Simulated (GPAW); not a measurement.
# CsI: electron bands

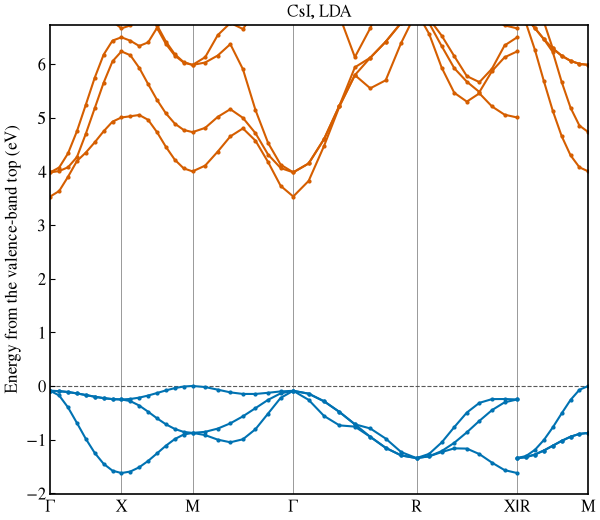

CsI in the cubic space group Pm3̄m, with a = 4.567 Å. These bands were computed with LDA in GPAW (a plane-wave cutoff of 450 eV). Dots are the computed points. Zero is the top of the valence band.

Along this path the valence-band top lies at M and the conduction-band bottom at Γ. The gap between them is 3.53 eV and indirect; the smallest vertical gap is 3.62 eV, at Γ. The top valence bands (3 of them) reach down to −1.6 eV. Gaps from LDA tend to fall short of measured ones, often by a third or more. Spin–orbit coupling is left out; with I in the crystal it would split and shift some of these bands, gaps included.

Wall times in the study that this comes from, which may hold more runs than are used here (GPAW, LDA, CsI, 2 atoms, cutoff 450 eV), all on 8 MPI ranks of Intel Xeon 6975P-C (Granite Rapids), shared host:

| run | k-mesh | wall time |
| --- | --- | --- |
| SCF | 6×6×6 | 5.6 s |
| bands | – | 7.7 s |

Each time is that of one step. Some steps read the files of earlier runs, which need not all be listed here.
